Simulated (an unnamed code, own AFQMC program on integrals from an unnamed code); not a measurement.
# AlBr+ (quartet): AFQMC on the coupled-cluster ladder at distance Al1–Br2 = 2.527 Å, cc-pVDZ

How near does AFQMC come to the top of the ladder for AlBr+ (quartet)?

The runs use the unnamed code, Gaussian basis, and an in-house AFQMC program on its integrals; all values are calculated; cc-pVDZ, frozen cores.

The runs, in order: PBE (unrestricted); r2SCAN (unrestricted); PBE0 (unrestricted); B3LYP (unrestricted); wB97M-V (unrestricted); B2PLYP (unrestricted); CCSD(T) on UHF; CCSDT(Q) on UHF; Phaseless AFQMC, CISD trial on UHF; Phaseless AFQMC, single-determinant trial on UHF; Free-projection AFQMC, CISD trial on UHF; Phaseless AFQMC, single-determinant trial on UHF; Free-projection AFQMC, CID trial on UHF.

2 further runs of the same task are left out: 2 that didn't finish. Runs told in other sessions of the task aren't counted.

### Step 1. The geometry

The geometry derives from a PBE0/def2-TZVP stationary point (not a proven minimum). One bond is set to the value named and the two fragments are kept rigid. No spin-orbit coupling is included. The filled d shell of Br may be among the frozen orbitals whatever the setting's name suggests.

2 atoms, charge 1, spin multiplicity 4.

Atoms are counted from 1 here; the program's logs count them from 0.

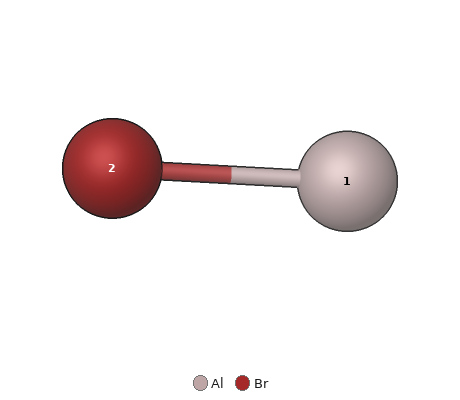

The structure; aluminium light grey, bromine red; atoms are numbered from 1 in the order of the file.

### Step 2. PBE (unrestricted)

in.yaml

```yaml
crystal:
  periodic: [false, false, false]
  atoms:
    - {symbol: Al, position_ang: [0.000000, 0.000000, 0.000000]}
    - {symbol: Br, position_ang: [0.000000, 0.000000, 2.526700]}
basis:
  gaussian: {orbitals: cc-pVDZ}
total_charge: 1
magnetization: {spin_polarized: true, initial_magnetization: 3}
hamiltonian: {xc: {name: PBE}}
output: {orbitals: {seedname: orbitals}}
```

Started as:

```console
$ dft run in.yaml --threads 1 --pin off --events-out ev --progress --plain --max-ram 1382MiB
```

What it wrote:

```text
Functional definition: PBE
  name "PBE"
  cite "Perdew, Burke & Ernzerhof, Phys. Rev. Lett. 77, 3865 (1996) doi:10.1103/PhysRevLett.77.3865"
  parent pbe
  parameter kappa = 0.804
  parameter beta = 0.06672455060314922
  exchange = pbe_x(kappa = kappa, mu = beta*pi^2/3)
  correlation = pbe_c(beta = beta)
497 factors; integrals over basis functions are off by at most 7.5e-4 eV
mean field evaluation 1: about -76614.3344 eV, gradient 1.4e1 eV
mean field evaluation 2: about -76612.2931 eV, gradient 2.1e1 eV
mean field evaluation 4: about -76616.0179 eV, gradient 1.5e0 eV
mean field evaluation 8: about -76616.0338 eV, gradient 5.0e-3 eV
mean field evaluation 16: about -76616.0338 eV, gradient 1.3e-5 eV
mean field evaluation 32: about -76616.0356 eV, gradient 8.4e-2 eV
mean field evaluation 64: about -76616.0302 eV, gradient 4.8e-1 eV
mean field -76616.03377381 eV, -2815.5873089746 hartree, gradient 1.3e-5 eV, S^2 3.751981; 6 other end points of the search recorded, 0 dependent functions left out
reference -76616.03380676 eV, -2815.5873101854 hartree; 25, 22 occupied and 20, 23 virtual orbitals, 497 factors
Total energy: -76616.03380676 eV, -2815.5873101854 hartree
```

It took 3.9 s on 1 thread of Intel Xeon Platinum 8259CL at 2.50GHz (Skylake/Cascade Lake), shared host.

From the report: ⟨S²⟩ of the determinant 3.752 (pure quartet: 3.75).

### Step 3. r2SCAN (unrestricted)

in.yaml: that of step 2 with these lines changed.

```diff
@@ -9,3 +9,2 @@
 magnetization: {spin_polarized: true, initial_magnetization: 3}
-hamiltonian: {xc: {name: PBE}}
-output: {orbitals: {seedname: orbitals}}
+hamiltonian: {xc: {name: r2SCAN}}
```

Same command.

What it wrote, shortened:

```text
Functional definition: r2SCAN
  name "r2SCAN"
  cite "Furness, Kaplan, Ning, Perdew & Sun, J. Phys. Chem. Lett. 11, 8208 (2020) doi:10.1021/acs.jpclett.0c02405"
  cite "Furness, Kaplan, Ning, Perdew & Sun, J. Phys. Chem. Lett. 11, 9248 (2020) doi:10.1021/acs.jpclett.0c03077"
  parent r2scan
[...]
497 factors; integrals over basis functions are off by at most 7.5e-4 eV
[...]
mean field -76629.17322300 eV, -2816.0701748261 hartree, gradient 2.7e-6 eV, S^2 3.754398; 7 other end points of the search recorded, 0 dependent functions left out
reference -76629.17323514 eV, -2816.0701752722 hartree; 25, 22 occupied and 20, 23 virtual orbitals, 497 factors
Total energy: -76629.17323514 eV, -2816.0701752722 hartree
```

Run time: 14 s. Hardware: 1 thread of Intel Xeon Platinum 8259CL at 2.50GHz (Skylake/Cascade Lake), shared host.

From the report: ⟨S²⟩ of the determinant 3.754 (pure quartet: 3.75).

### Step 4. PBE0 (unrestricted)

in.yaml: that of step 3 with these lines changed.

```diff
@@ -9,2 +9,3 @@
 magnetization: {spin_polarized: true, initial_magnetization: 3}
-hamiltonian: {xc: {name: r2SCAN}}
+hamiltonian: {xc: {name: PBE0}}
+output: {orbitals: {seedname: orbitals}}
```

Launched as before.

What it wrote, shortened:

```text
Functional definition: PBE0
  name "PBE0"
  cite "Adamo & Barone, J. Chem. Phys. 110, 6158 (1999) doi:10.1063/1.478522"
  cite "Perdew, Burke & Ernzerhof, Phys. Rev. Lett. 77, 3865 (1996) doi:10.1103/PhysRevLett.77.3865"
  parent pbe
[...]
497 factors; integrals over basis functions are off by at most 7.5e-4 eV
[...]
mean field -76619.13463151 eV, -2815.7012633932 hartree, gradient 8.9e-6 eV, S^2 3.753268; 4 other end points of the search recorded, 0 dependent functions left out
reference -76619.13465557 eV, -2815.7012642776 hartree; 25, 22 occupied and 20, 23 virtual orbitals, 497 factors
Total energy: -76619.13465557 eV, -2815.7012642776 hartree
```

Wall time 4.1 s (1 thread of Intel Xeon Platinum 8259CL at 2.50GHz (Skylake/Cascade Lake), shared host).

From the report: ⟨S²⟩ of the determinant 3.753 (pure quartet: 3.75).

### Step 5. B3LYP (unrestricted)

in.yaml: that of step 4 with these lines changed.

```diff
@@ -9,3 +9,2 @@
 magnetization: {spin_polarized: true, initial_magnetization: 3}
-hamiltonian: {xc: {name: PBE0}}
-output: {orbitals: {seedname: orbitals}}
+hamiltonian: {xc: {name: B3LYP}}
```

Launched as before.

What it wrote, shortened:

```text
Functional definition: B3LYP
  name "B3LYP"
  cite "Stephens, Devlin, Chabalowski & Frisch, J. Phys. Chem. 98, 11623 (1994) doi:10.1021/j100096a001"
  cite "Becke, Phys. Rev. A 38, 3098 (1988) doi:10.1103/PhysRevA.38.3098"
  cite "Lee, Yang & Parr, Phys. Rev. B 37, 785 (1988) doi:10.1103/PhysRevB.37.785"
  cite "Vosko, Wilk & Nusair, Can. J. Phys. 58, 1200 (1980) doi:10.1139/p80-159"
[...]
497 factors; integrals over basis functions are off by at most 7.5e-4 eV
[...]
mean field -76631.48619471 eV, -2816.1551749688 hartree, gradient 1.1e-5 eV, S^2 3.752717; 6 other end points of the search recorded, 0 dependent functions left out
reference -76631.48638123 eV, -2816.1551818232 hartree; 25, 22 occupied and 20, 23 virtual orbitals, 497 factors
Total energy: -76631.48638123 eV, -2816.1551818232 hartree
```

Wall time 6 s (1 thread of Intel Xeon Platinum 8259CL at 2.50GHz (Skylake/Cascade Lake), shared host).

From the report: ⟨S²⟩ of the determinant 3.753 (pure quartet: 3.75).

### Step 6. wB97M-V (unrestricted)

in.yaml: that of step 5 with these lines changed.

```diff
@@ -9,2 +9,3 @@
 magnetization: {spin_polarized: true, initial_magnetization: 3}
-hamiltonian: {xc: {name: B3LYP}}
+hamiltonian: {xc: {name: wB97M-V}}
+output: {orbitals: {seedname: orbitals}}
```

Same command.

What it wrote, shortened:

```text
Functional definition: wB97M-V
  name "wB97M-V"
  cite "Mardirossian & Head-Gordon, J. Chem. Phys. 144, 214110 (2016) doi:10.1063/1.4952647"
  cite "Becke, J. Chem. Phys. 107, 8554 (1997) doi:10.1063/1.475007"
  cite "Vydrov & Van Voorhis, J. Chem. Phys. 133, 244103 (2010) doi:10.1063/1.3521275"
  # Of w^i u^j: cxij and so on, Table III.
[...]
  gx(w, u) = 1 - cx + cx01*u + cx10*w
  gss(w, u) = css00 + css04*u^4 + css10*w + css20*w^2 + css43*w^4*u^3
  gos(w, u) = cos00 + cos10*w + (cos20 + cos21*u)*w^2 + (cos60 + cos61*u)*w^6
[...]
      + integral(e_c_pw_mod_opposite_spin*gos(b97_w_opposite, b97_u_opposite)) + vv10(b, c)
497 factors; integrals over basis functions are off by at most 7.5e-4 eV
117 factors; integrals over basis functions are off by at most 1.3e-5 eV
[...]
mean field -76625.78658857 eV, -2815.9457183064 hartree, gradient 4.4e-6 eV, S^2 3.752485; 4 other end points of the search recorded, 0 dependent functions left out
reference -76625.78661968 eV, -2815.9457194495 hartree; 25, 22 occupied and 20, 23 virtual orbitals, 497 factors
Total energy: -76625.78661968 eV, -2815.9457194495 hartree
```

Wall time 15 s (1 thread of Intel Xeon Platinum 8259CL at 2.50GHz (Skylake/Cascade Lake), shared host).

From the report: ⟨S²⟩ of the determinant 3.752 (pure quartet: 3.75).

### Step 7. B2PLYP (unrestricted)

in.yaml: that of step 6 with these lines changed.

```diff
@@ -9,3 +9,3 @@
 magnetization: {spin_polarized: true, initial_magnetization: 3}
-hamiltonian: {xc: {name: wB97M-V}}
-output: {orbitals: {seedname: orbitals}}
+hamiltonian: {xc: {name: B2PLYP}}
+correlation: {electrons: outside_noble_gas}
```

Same command.

What it wrote, shortened:

```text
Functional definition: B2PLYP
  name "B2PLYP"
  cite "Grimme, J. Chem. Phys. 124, 034108 (2006) doi:10.1063/1.2148954"
  cite "Becke, Phys. Rev. A 38, 3098 (1988) doi:10.1103/PhysRevA.38.3098"
  cite "Lee, Yang & Parr, Phys. Rev. B 37, 785 (1988) doi:10.1103/PhysRevB.37.785"
[...]
497 factors; integrals over basis functions are off by at most 7.5e-4 eV
[...]
mean field -76614.43134092 eV, -2815.5284206520 hartree, gradient 2.4e-6 eV, S^2 3.755103; 5 other end points of the search recorded, 0 dependent functions left out
19 core orbitals not correlated: weight in the atoms' cores, before any rotation towards them, 1.000 or more for the frozen orbitals, at most 0.000 for the correlated occupied ones
reference -76614.43146066 eV, -2815.5284250523 hartree; 6, 3 occupied and 20, 23 virtual orbitals, 497 factors
second order -3.56470612 eV of doubles, -0.00000000 eV of singles
Total energy: -76615.39393131 eV, -2815.5637951964 hartree
```

It took 3.5 s on 1 thread of Intel Xeon Platinum 8259CL at 2.50GHz (Skylake/Cascade Lake), shared host.

From the report: ⟨S²⟩ of the determinant 3.755 (pure quartet: 3.75).

### Step 8. CCSD(T) on UHF

in.yaml: that of step 7 with these lines changed.

```diff
@@ -9,3 +9,2 @@
 magnetization: {spin_polarized: true, initial_magnetization: 3}
-hamiltonian: {xc: {name: B2PLYP}}
-correlation: {electrons: outside_noble_gas}
+correlation: {method: ccsd_t, electrons: outside_noble_gas, hamiltonian_folder: ham}
```

Launched as before.

What it wrote, shortened:

```text
Functional definition: HF
  name "HF"
  cite "Fock, Z. Phys. 61, 126 (1930) doi:10.1007/BF01340294"
  parent pbe
[...]
497 factors; integrals over basis functions are off by at most 7.5e-4 eV
[...]
mean field -76571.19617784 eV, -2813.9395577147 hartree, gradient 2.1e-6 eV, S^2 3.758407; 12 other end points of the search recorded, 0 dependent functions left out
determinant -76571.19617784 eV, -2813.9395577147 hartree, with singles and doubles -76574.55807819 eV, -2814.0631052737 hartree
determinant -76571.05423448 eV, -2813.9343413926 hartree, with singles and doubles -76574.41827128 eV, -2814.0579674645 hartree
determinant -76569.49049785 eV, -2813.8768751312 hartree, with singles and doubles -76572.77821641 eV, -2813.9976965597 hartree
determinant -76569.04294938 eV, -2813.8604280283 hartree, with singles and doubles -76572.59071516 eV, -2813.9908060160 hartree
determinant -76571.19617784 eV, -2813.9395577147 hartree, with singles and doubles -76574.55942409 eV, -2814.0631547348 hartree
determinant -76571.05423448 eV, -2813.9343413926 hartree, with singles and doubles -76574.41909429 eV, -2814.0579977096 hartree
19 core orbitals not correlated: weight in the atoms' cores, before any rotation towards them, 1.000 or more for the frozen orbitals, at most 0.000 for the correlated occupied ones
reference -76571.19617784 eV, -2813.9395577147 hartree; 6, 3 occupied and 20, 23 virtual orbitals, 497 factors
second order -2.84435609 eV of doubles, -0.00000000 eV of singles
cycle   1  -3.36324736 eV  change   -1.1e-6 eV  update   3.9e-6
perturbative correction -0.06441383 eV, -0.0023671647 hartree
Total energy: -76574.62383904 eV, -2814.0655219404 hartree
```

Wall time 8.5 s (1 thread of Intel Xeon Platinum 8259CL at 2.50GHz (Skylake/Cascade Lake), shared host).

From the report: ⟨S²⟩ of the determinant 3.758 (pure quartet: 3.75); correlation -3.4277 eV; T1 0.015; largest double amplitude 0.04.

This run also writes the integrals to the folder ham.

### Step 9. CCSDT(Q) on UHF

in.yaml: that of step 8 with these lines changed.

```diff
@@ -9,2 +9,2 @@
 magnetization: {spin_polarized: true, initial_magnetization: 3}
-correlation: {method: ccsd_t, electrons: outside_noble_gas, hamiltonian_folder: ham}
+correlation: {method: ccsdt_q, electrons: outside_noble_gas}
```

The command is unchanged.

What it wrote, shortened:

```text
Functional definition: HF
  name "HF"
  cite "Fock, Z. Phys. 61, 126 (1930) doi:10.1007/BF01340294"
  parent pbe
[...]
837 factors; integrals over basis functions are off by at most 1.2e-7 eV
[...]
mean field -76571.19623203 eV, -2813.9395597062 hartree, gradient 1.5e-6 eV, S^2 3.758407; 14 other end points of the search recorded, 0 dependent functions left out
determinant -76571.19623203 eV, -2813.9395597062 hartree, with singles and doubles -76574.55812428 eV, -2814.0631069677 hartree
determinant -76571.05428860 eV, -2813.9343433814 hartree, with singles and doubles -76574.41831579 eV, -2814.0579691003 hartree
determinant -76569.49055516 eV, -2813.8768772373 hartree, with singles and doubles -76572.77826081 eV, -2813.9976981915 hartree
determinant -76569.04299041 eV, -2813.8604295363 hartree, with singles and doubles -76572.59075269 eV, -2813.9908073952 hartree
determinant -76571.19623203 eV, -2813.9395597062 hartree, with singles and doubles -76574.55947049 eV, -2814.0631564400 hartree
determinant -76571.05428860 eV, -2813.9343433814 hartree, with singles and doubles -76574.41913858 eV, -2814.0579993373 hartree
19 core orbitals not correlated: weight in the atoms' cores, before any rotation towards them, 1.000 or more for the frozen orbitals, at most 0.000 for the correlated occupied ones
reference -76571.19623203 eV, -2813.9395597062 hartree; 6, 3 occupied and 20, 23 virtual orbitals, 837 factors
second order -2.84435073 eV of doubles, -0.00000000 eV of singles
cycle   1  -3.21636734 eV  change   -3.7e-1 eV  update   5.3e-2
[...]
cycle  30  -3.48257958 eV  change   -3.1e-7 eV  update   1.3e-7
perturbative correction -0.02680705 eV, -0.0009851409 hartree
WARN: these amplitudes may be one of several solutions (largest doubles amplitude 0.54, level shift 0.00 eV)
Total energy: -76574.70561866 eV, -2814.0685272862 hartree
```

Run time: 18 s. Hardware: 1 thread of Intel Xeon Platinum 8259CL at 2.50GHz (Skylake/Cascade Lake), shared host.

From the report: ⟨S²⟩ of the determinant 3.758 (pure quartet: 3.75); correlation -3.5094 eV; T1 0.017; largest double amplitude 0.54. The report flags that the cluster equations may have other roots.

### Step 10. Phaseless AFQMC, CISD trial on UHF

It reads the integrals that the CCSD(T) run on this determinant wrote.

Started as:

```console
$ afqmc ham --method phaseless --trial cisd --walkers 70 --populations 1 --least-time 40 --time-step 0.005 --steps-per-block 50 --equilibration-blocks 28 --max-blocks 300 --target-error 0.00036 --factor-cut 1e-05 --start spin_pure --seed 77 --release-times 0.24,0.51,0.99,1.62,2.4 --release-step 0.03 --release-every 4 --taylor-order 6
```

What it wrote:

```text
orbitals 26  electrons 6 3  factors 176 of 497
reference energy -2813.93955771 Eh
CCSD correlation -0.12359691 Eh in 14 cycles, weight of the determinant in the CISD state 0.9266
energy of the start -2814.063076 Eh
 block  time / (1/Eh)  mean weight  energy / Eh
     1     0.250  1.0006  -2814.062198
     2     0.500  1.0003  -2814.063705
     3     0.750  1.0010  -2814.063915
     4     1.000  1.0008  -2814.064947
     5     1.250  1.0004  -2814.063863
     6     1.500  0.9992  -2814.063887
     7     1.750  0.9998  -2814.064728
     8     2.000  0.9987  -2814.064702
     9     2.250  1.0000  -2814.064525
    10     2.500  0.9984  -2814.065157
    13     3.250  1.0003  -2814.065213
    17     4.250  1.0008  -2814.066100
    21     5.250  0.9988  -2814.063850
    25     6.250  0.9997  -2814.065410
    29     7.250  0.9995  -2814.066143
    33     8.250  0.9996  -2814.069999
    37     9.250  0.9989  -2814.065377
    41    10.250  1.0009  -2814.064907
    45    11.250  1.0013  -2814.064352
    49    12.250  1.0001  -2814.065088
    53    13.250  1.0016  -2814.065357
    57    14.250  1.0010  -2814.064593
    61    15.250  0.9990  -2814.066391
    65    16.250  0.9991  -2814.067678
    69    17.250  0.9979  -2814.067236
    73    18.250  0.9992  -2814.066881
    77    19.250  0.9998  -2814.066657
    81    20.250  0.9997  -2814.064736
    85    21.250  1.0012  -2814.065756
    89    22.250  0.9993  -2814.066753
    93    23.250  1.0011  -2814.065590
    97    24.250  1.0012  -2814.066081
   101    25.250  0.9989  -2814.066477
   105    26.250  1.0007  -2814.065108
   109    27.250  1.0003  -2814.066846
   113    28.250  0.9995  -2814.071465
   117    29.250  0.9992  -2814.064368
   121    30.250  0.9998  -2814.065235
   125    31.250  1.0007  -2814.066022
   129    32.250  0.9995  -2814.064177
   133    33.250  1.0009  -2814.066636
   137    34.250  1.0007  -2814.065833
   141    35.250  0.9967  -2814.068107
   145    36.250  1.0009  -2814.065722
   149    37.250  0.9988  -2814.068271
   153    38.250  0.9964  -2814.064154
   157    39.250  1.0004  -2814.067030
   161    40.250  1.0006  -2814.065701
   165    41.250  1.0013  -2814.066908
   169    42.250  0.9997  -2814.066731
   173    43.250  1.0020  -2814.067083
   177    44.250  0.9995  -2814.065978
   181    45.250  1.0002  -2814.063451
   185    46.250  1.0010  -2814.063428
blocks merged  error / Eh  count
     1  0.000129  160
     2  0.000164  80
     4  0.000209  40
     8  0.000250  20
    16  0.000239  10
released: time / (1/Eh)  energy / Eh  error  mean overlap
  0.24  -2814.066290  0.000258  0.9873
  0.51  -2814.066129  0.000322  0.9959
  0.99  -2814.066161  0.000202  0.9907
  1.62  -2814.066850  0.000276  0.9824
  2.40  -2814.066929  0.000377  0.9599
energy -2814.066169 +/- 0.000250 Eh
```

Energy -76574.6415 ± 0.0068 eV. Caveats: constraint bias not in the error.

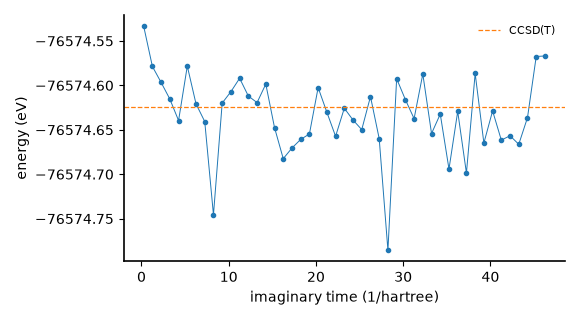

Block energies along the walk.

### Step 11. Phaseless AFQMC, single-determinant trial on UHF

It reads the integrals that the CCSD(T) run on this determinant wrote.

Started as:

```console
$ afqmc ham --method phaseless --trial hf --walkers 140 --populations 1 --least-time 40 --time-step 0.005 --steps-per-block 20 --equilibration-blocks 112 --max-blocks 600 --target-error 0.00108 --factor-cut 1e-05 --start spin_pure --seed 7254 --taylor-order 6
```

What it wrote:

```text
orbitals 26  electrons 6 3  factors 176 of 497
reference energy -2813.93955771 Eh
CCSD correlation -0.12359691 Eh in 14 cycles, weight of the determinant in the CISD state 0.9266
energy of the start -2813.939640 Eh
 block  time / (1/Eh)  mean weight  energy / Eh
     1     0.100  1.0005  -2813.962947
     2     0.200  1.0006  -2813.980210
     3     0.300  1.0001  -2813.995567
     4     0.400  1.0007  -2814.007552
     5     0.500  1.0002  -2814.012616
     6     0.600  0.9997  -2814.024886
     7     0.700  1.0002  -2814.030003
     8     0.800  0.9999  -2814.036339
     9     0.900  1.0007  -2814.045037
    10     1.000  1.0007  -2814.049220
    16     1.600  1.0000  -2814.053598
    31     3.100  1.0003  -2814.068226
    46     4.600  0.9993  -2814.059701
    61     6.100  0.9986  -2814.069729
    76     7.600  1.0006  -2814.079488
    91     9.100  1.0006  -2814.054999
   106    10.600  1.0020  -2814.085708
   121    12.100  1.0012  -2814.067299
   136    13.600  0.9994  -2814.061189
   151    15.100  0.9995  -2814.076241
   166    16.600  1.0002  -2814.067833
   181    18.100  0.9993  -2814.076737
   196    19.600  0.9997  -2814.071181
   211    21.100  1.0017  -2814.061798
   226    22.600  0.9996  -2814.074038
   241    24.100  1.0011  -2814.084107
   256    25.600  0.9991  -2814.052798
   271    27.100  0.9991  -2814.058182
   286    28.600  0.9999  -2814.081037
   301    30.100  0.9984  -2814.074598
   316    31.600  0.9991  -2814.054532
   331    33.100  1.0003  -2814.069329
   346    34.600  1.0018  -2814.053417
   361    36.100  0.9995  -2814.063216
   376    37.600  1.0006  -2814.051165
   391    39.100  0.9981  -2814.069317
   406    40.600  0.9988  -2814.076100
   421    42.100  1.0001  -2814.051096
   436    43.600  1.0008  -2814.059543
   451    45.100  1.0000  -2814.066978
   466    46.600  1.0000  -2814.076009
   481    48.100  1.0000  -2814.075109
   496    49.600  1.0002  -2814.070506
   511    51.100  0.9982  -2814.058710
   526    52.600  1.0012  -2814.066210
   541    54.100  0.9988  -2814.071254
   556    55.600  1.0007  -2814.059519
   571    57.100  1.0003  -2814.059799
   586    58.600  0.9972  -2814.062024
   601    60.100  1.0007  -2814.059942
   616    61.600  0.9990  -2814.053379
blocks merged  error / Eh  count
     1  0.000413  510
     2  0.000560  255
     4  0.000746  127
     8  0.000942  63
    16  0.001048  31
    32  0.001277  15
energy -2814.065475 +/- 0.001048 Eh
```

Energy -76574.6226 ± 0.0285 eV. Caveats: constraint bias not in the error. The error still grows with block length (0.0256 to 0.0348 eV), so the bar may be too small.

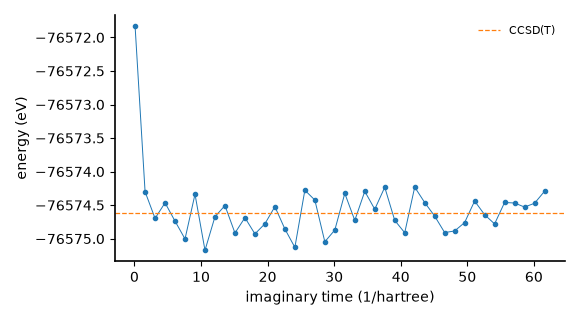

Block energies along the walk.

(Part 1 of 2 ends here.)
